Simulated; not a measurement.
# LiVGeO5: where the electrons are

For LiVGeO5 at its listed geometry, this session asks how the density differs from that of free atoms, which states sit where, how the functional moves the density and where a hole goes.

Program: an electronic-structure code. Level of theory: DFT LDA, scalar-relativistic, plane waves, PAW. These are calculated values, not measurements.

### 1 Starting point

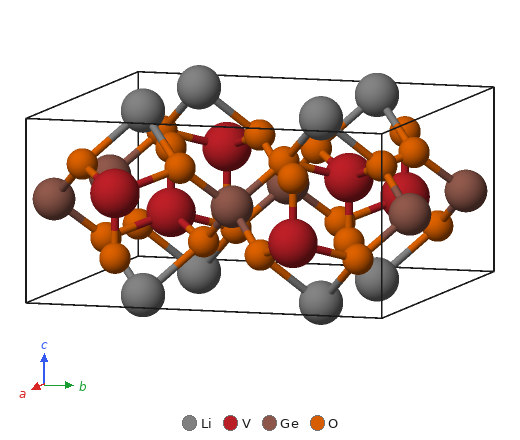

Start, viewed slightly off an axis; lithium grey, vanadium red, germanium brown, oxygen orange. Atoms on the faces are drawn again on the opposite ones. The cell drawn here is the conventional one.

Coordinates:

```cif
data_structure
_symmetry_space_group_name_H-M 'P 1'
_symmetry_Int_Tables_number 1
_cell_length_a 6.5308
_cell_length_b 6.5308
_cell_length_c 4.6448
_cell_angle_alpha 90.000
_cell_angle_beta 90.000
_cell_angle_gamma 91.148
_cell_volume 198.07
loop_
_atom_site_label
_atom_site_type_symbol
_atom_site_fract_x
_atom_site_fract_y
_atom_site_fract_z
_atom_site_occupancy
Li1 Li 0.50000 0.00000 0.00000 1
Li2 Li 0.00000 0.50000 0.00000 1
V1 V 0.75000 0.25000 0.61455 1
V2 V 0.25000 0.75000 0.38545 1
Ge1 Ge 0.25000 0.25000 0.50000 1
Ge2 Ge 0.75000 0.75000 0.50000 1
O1 O 0.25722 0.03148 0.27396 1
O2 O 0.75000 0.25000 0.26335 1
O3 O 0.46852 0.24278 0.72604 1
O4 O 0.03148 0.25722 0.72604 1
O5 O 0.24278 0.46852 0.27396 1
O6 O 0.75722 0.53148 0.72604 1
O7 O 0.96852 0.74278 0.27396 1
O8 O 0.53148 0.75722 0.27396 1
O9 O 0.25000 0.75000 0.73665 1
O10 O 0.74278 0.96852 0.72604 1
```

The structure comes from the Materials Project (structure only).

### 2 Self-consistent density

input.yaml reads:

```yaml
crystal:
  lattice:
    - [4.571484, -4.664005, 0.0]
    - [4.571484, 4.664005, 0.0]
    - [0.0, 0.0, 4.644827]
  atoms:
    - { symbol: Li, position: [0.5, 0.0, 0.0] }
    - { symbol: Li, position: [0.0, 0.5, 0.0] }
    - { symbol: V, position: [0.75, 0.25, 0.614546] }
    - { symbol: V, position: [0.25, 0.75, 0.385454] }
    - { symbol: Ge, position: [0.25, 0.25, 0.5] }
    - { symbol: Ge, position: [0.75, 0.75, 0.5] }
    - { symbol: O, position: [0.257218, 0.031478, 0.273958] }
    - { symbol: O, position: [0.75, 0.25, 0.263353] }
    - { symbol: O, position: [0.468522, 0.242782, 0.726042] }
    - { symbol: O, position: [0.031478, 0.257218, 0.726042] }
    - { symbol: O, position: [0.242782, 0.468522, 0.273958] }
    - { symbol: O, position: [0.757218, 0.531478, 0.726042] }
    - { symbol: O, position: [0.968522, 0.742782, 0.273958] }
    - { symbol: O, position: [0.531478, 0.757218, 0.273958] }
    - { symbol: O, position: [0.25, 0.75, 0.736647] }
    - { symbol: O, position: [0.742782, 0.968522, 0.726042] }
basis:
  ecutwfc: 500
  fft_grid_basis: typed
kpoints:
  mp_grid: { grid: [4, 4, 6] }
hamiltonian:
  xc: lda
  pseudopotentials: { kind: paw }
scf:
  occupations: { method: gaussian, width: 0.05 }
output:
  forces: true
  stress: true
  eigenvalues: true
  bader: true
  write_density: true
  volumetric_format: npy
  elf: true
```

The run is started by

```sh
> dft run input.yaml --threads 4 --pin off --max-ram 8192MiB --backend cpu --events-out ev --progress --plain --runs-dir out
```

What it wrote, cut to the lines that bear on the results:

```text
Warning: RAYON_NUM_THREADS=4 ignored (pool sized by the plan → 4); use --threads N
[...]
Pseudopotentials: kind: paw
Pseudopotential: Li, paw, valence charge 3, recommended cutoff 420 eV (normal), Li.paw
Pseudopotential: V, paw, valence charge 13, recommended cutoff 420 eV (normal), V.paw
Pseudopotential: Ge, paw, valence charge 14, recommended cutoff 420 eV (normal), Ge.paw
Pseudopotential: O, paw, valence charge 6, recommended cutoff 420 eV (normal), O.paw
Functional definition: SPW92
[...]
Crystal: 16 atoms, lattice volume = 198.069 Å³
Basis set: ecut = 500 eV, 5033 PW (Γ)
Bands: 76, of which v1, the nominal top of the filled ones, is band 60 counted from 1 (59 counted from 0)
Symmetry: 8 space group operations
Space group: Cmme (ITA 67), of the structure as read, at distance tolerance 5.8e-5 Å
k-points: 28 of 96
[...]
SCF iter   1: F=—  HF=-20115.391043 eV  |F-HF|=—  |Δ(HF+E_count)|=         —  Δρ=1.97e-2  dr2=7.68e-1  ethr=1.77e-3  ⟨swp⟩=6.0  Hψ=8041  notcnv=0  defer=39
[...]
SCF iter   9: F=-20115.234187 eV  HF=-20115.234187 eV  |F-HF|=8.35e-8  |Δ(HF+E_count)|=   4.47e-8  Δρ=5.56e-6  dr2=7.90e-8  ethr=8.33e-11  ⟨swp⟩=10.0  Hψ=9155  notcnv=0
[...]
SCF converged after 9 iterations
Free energy (F): -20115.234187 eV
[...]
E sigma→0 (E₀):  -20115.234187 eV
Fermi energy:    5.021614 eV
[...]
--- Forces (eV/Å), atoms counted from 1 ---
  atom   1  Li     0.00000000     0.00000000    -0.00000000
  atom   2  Li     0.00000000     0.00000000     0.00000000
  atom   3  V      0.00000000    -0.00000000    -1.11218216
  atom   4  V      0.00000000     0.00000000     1.11218216
  atom   5  Ge     0.00000000     0.00000000    -0.00000000
  atom   6  Ge     0.00000000    -0.00000000     0.00000000
  atom   7  O     -0.21935196    -0.32786560     0.51108517
  atom   8  O      0.00000000     0.00000000     1.91780197
[...]
--- Stress (GPa, compression-positive) ---
      -10.994767      -0.000000      -0.000000
       -0.000000     -11.278318      -0.000000
       -0.000000      -0.000000     -11.521008
  P = ⅓ Tr σ = -11.2647 GPa (-112.647 kbar)
--- Band table (eV; the first three rows and the last of 28) ---
[...]
--- Bader charges: 16 sites ---
  site symbol  charge [e]  shift [e]
     0     Li      0.8972     0.0009
     1     Li      0.8972     0.0009
     2      V      2.1822     0.0074
     3      V      2.1822     0.0074
     4     Ge      2.3104     0.0245
     5     Ge      2.3104     0.0245
     6      O     -1.1471     0.0069
     7      O     -0.8013     0.0050
     8      O     -1.1471     0.0069
     9      O     -1.1471     0.0069
    10      O     -1.1471     0.0069
    11      O     -1.1471     0.0069
    12      O     -1.1471     0.0069
    13      O     -1.1471     0.0069
    14      O     -0.8013     0.0050
    15      O     -1.1471     0.0069
  estimated error of the sums over rays = 6.0e-4 e
```

Run time: 75 s. Hardware: 4 threads of Arm Neoverse N1, shared host; peak memory 0.96 GiB.

### 3 Density, ELF and deformation density

Axes a, b and c in the maps are those of this run's conventional cell (a, b, c = 9.143, 9.328, 4.645 Å).

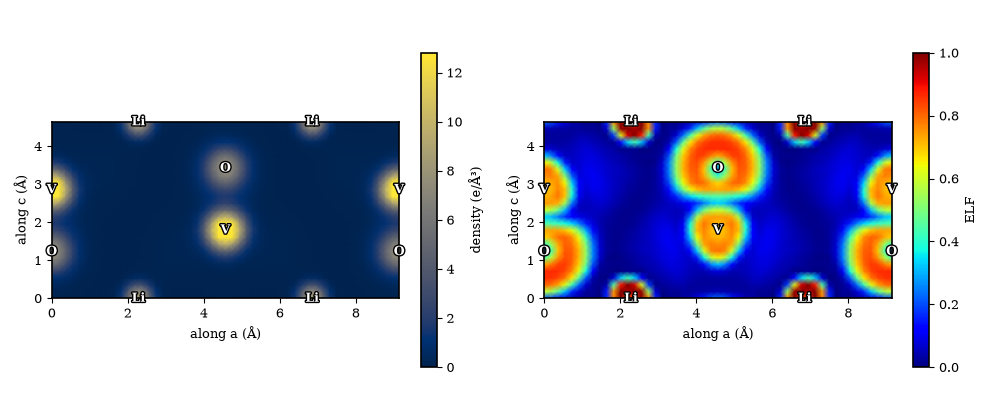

Density (left) and ELF (right) in a lattice plane of the grid's cell (edges 9.14 and 4.64 Å, at 0.250 of the third edge), which holds Li and V and O. Only atoms in the plane are labelled; the density scale stops at 12.81 e/Å³. Both are smooth fields of the valence electrons: close to the nuclei they are not physical.

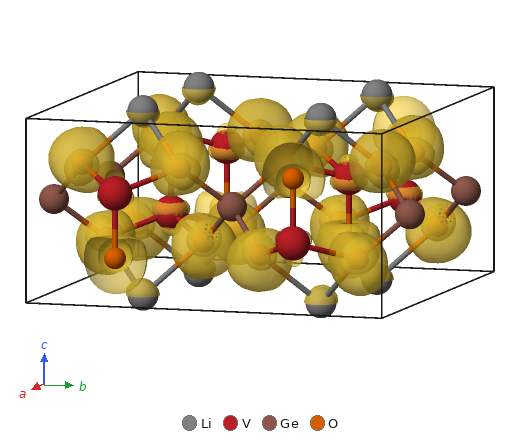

Surface of ELF = 0.77, drawn in one cell.

Maxima of ELF outside the ion cores: 0.87 beside O, off the lines to its neighbours, 0.6 Å from O; 0.83 in the shell around O, 0.6 Å from O.

The reference for the deformation density is the superposition of neutral spherical atoms (taken from a run stopped after its first cycle, not shown).

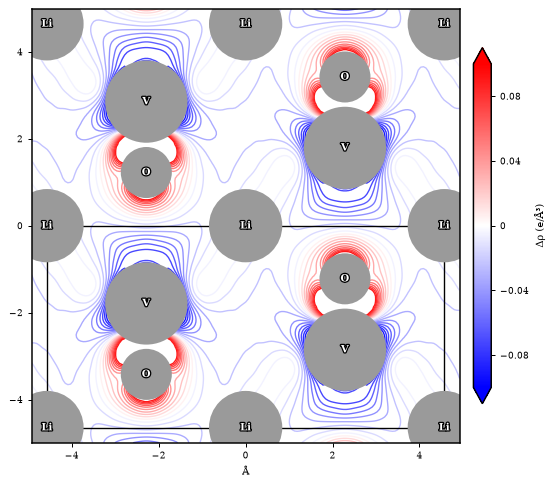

Bonding charge density, ρ(crystal) − Σ ρ(neutral atoms): a map on the (010) plane of the conventional cell, with grey discs over the atomic cores.

> Read the map: where is density gained and where lost?

- O–V (1.63 Å): Δρ is +0.3 e/Å³ at the midpoint.
- Ge–O (1.77 Å): Δρ is +0.14 e/Å³ at the midpoint.
- Li–O (2.05 Å): Δρ is +0.06 e/Å³ at the midpoint.
- Outside the cores the largest gain is 0.39 e/Å³, at the edge of the O core regions, and the largest loss 0.14 e/Å³, at the edge of the Ge core regions.
- In all about 0.26 e an atom is rearranged against the free atoms.
- Bader charges: Li +0.90, V +2.18, Ge +2.31 and O −1.15 to −0.80 e.

> Metal or insulator at this level?

It is gapped, with a Kohn–Sham gap of 1.5 eV on the k-point mesh.

### 4 Energy-resolved densities and projections

The windows are set from the levels of the base run, in eV from its Fermi level.

Changes to input.yaml since step 2:

```diff
@@ -32,9 +32,28 @@
   occupations: { method: gaussian, width: 0.05 }
+  n_extra_bands: 16
 output:
   forces: true
-  stress: true
+  stress: false
   eigenvalues: true
-  bader: true
-  write_density: true
+  bader: false
+  write_density: false
   volumetric_format: npy
-  elf: true
+  band_densities:
+    - { e_range: [-1.36, -0.75] }
+    - { e_range: [0.75, 1.36] }
+    - { e_range: [-6.21, -4.38] }
+    - { e_range: [-4.38, -2.57] }
+    - { e_range: [0.73, 2.06] }
+    - { e_range: [-6.22, -0.73] }
+    - { e_range: [-8.59, -7.74] }
+  dos:
+    e_range: [-30, 8]
+    de: 0.02
+    method: { smearing: { sigma: 0.03, scheme: gaussian } }
+    projected: { site_lists: { Ge: [Ge], Li: [Li], O: [O], V: [V] } }
+checkpoint:
+  read: start.run
+  write: ck
+  compress: false
+  write_wavefunctions: false
+  write_every: 100000
```

The run is started by

```sh
> dft run input.yaml --threads 4 --pin off --max-ram 8192MiB --backend cpu --events-out ev --progress --plain --runs-dir out
```

What it wrote, cut to the lines that bear on the results:

```text
Warning: RAYON_NUM_THREADS=4 ignored (pool sized by the plan → 4); use --threads N
scf.n_extra_bands = 16 over 60 filled bands (N_el = 120.0): the run solves 76 bands
[...]
[... 6 set-up lines as earlier in the session ...]
[...]
Crystal: 16 atoms, lattice volume = 198.069 Å³
Basis set: ecut = 500 eV, 5033 PW (Γ)
Bands: 76, of which v1, the nominal top of the filled ones, is band 60 counted from 1 (59 counted from 0)
[... 2 set-up lines as earlier in the session ...]
k-points: 28 of 96
[...]
  atom   4  V      0.00000000     0.00000000     1.11216069
  atom   5  Ge     0.00000000     0.00000000    -0.00000000
  atom   6  Ge     0.00000000    -0.00000000     0.00000000
  atom   7  O     -0.21937444    -0.32789302     0.51110343
  atom   8  O      0.00000000     0.00000000     1.91781073
[...]
--- Band table (eV; the first three rows and the last of 28) ---
[...]
--- Band densities, each state counted as filled ---
  window                                       electrons  max residual (eV)  cut levels
  e_range: [-1.36, -0.75]                       3.041667             2.3e-6           0
  e_range: [0.75, 1.36]                         4.479167             5.5e-5           0
  e_range: [-6.21, -4.38]                      15.916667             1.4e-6           0
  e_range: [-4.38, -2.57]                      22.416667             2.2e-6           0
  e_range: [0.73, 2.06]                        12.000000             9.5e-5           0
  e_range: [-6.22, -0.73]                      56.000000             2.3e-6           0
  e_range: [-8.59, -7.74]                       4.000000             6.3e-7           0
```

Run time: 18 s. Hardware: 4 threads of Arm Neoverse N1, shared host; peak memory 0.96 GiB.

```tsv
window (eV from the valence-band maximum)	what it holds	electrons a cell	main Löwdin character
−7.8 to −7.0 eV	a separate group of bands	4.00	O 2p (55 %), Ge 4s (25 %) and O 2s (10 %)
−5.5 to 0.0 eV	the whole upper valence band	56.00	O 2p (85 %) and V 3d (10 %)
−5.5 to −3.6 eV	the lower third of the upper valence band	15.92	O 2p (70 %), V 3d (20 %) and Ge 4p (10 %)
−3.6 to −1.8 eV	the middle third of the upper valence band	22.42	O 2p (85 %) and V 3d (10 %)
−0.6 to 0.0 eV	the top of the valence band	3.04	O 2p (over 95 %)
+1.5 to +2.8 eV	a separate group of bands	12.00	V 3d (70 %) and O 2p (25 %)
+1.5 to +2.1 eV	the bottom of the conduction band	4.48	V 3d (75 %) and O 2p (25 %)
```

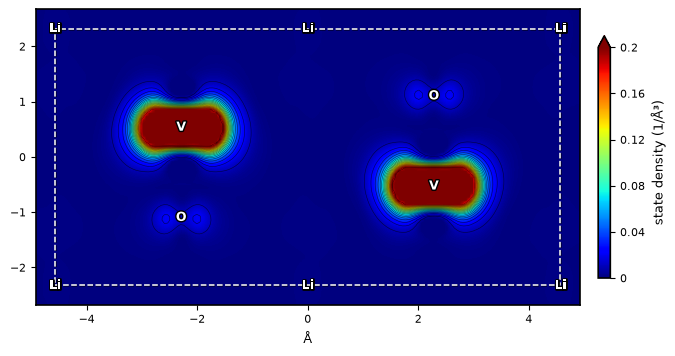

Density of the Kohn–Sham states from +1.5 to +2.1 eV about the valence-band maximum (the bottom of the conduction band), scaled to one electron a cell: a map on the (010) plane of the conventional cell.

> Which atoms and orbitals make up these states?

Projected on a minimal set of atomic orbitals (Löwdin), they are V 3d (75 %) and O 2p (25 %). In space (atomic cells sized by Bader volumes) the density divides as V about 65 %, O about 35 %, Ge little and Li little. It nearly vanishes midway along O–V contacts. It nearly vanishes midway along Ge–O contacts. The states are tightly held on the atoms.

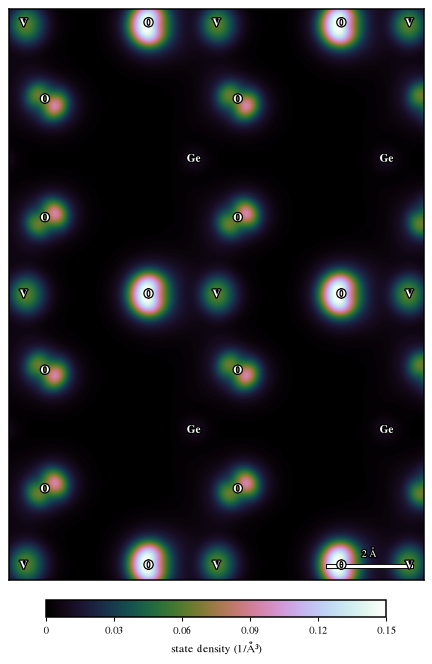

Density of the Kohn–Sham states from −3.6 to −1.8 eV about the valence-band maximum (the middle third of the upper valence band), scaled to one electron a cell: a map on the (110) plane of the conventional cell.

> What is the character of these states?

Löwdin projections on the PAW files' atomic orbitals give O 2p (85 %) and V 3d (10 %).
In space (atomic cells sized by Bader volumes) the density divides as O about 90 %, V about 10 %, Ge little and Li little.

(Continued in part 2 of 2.)
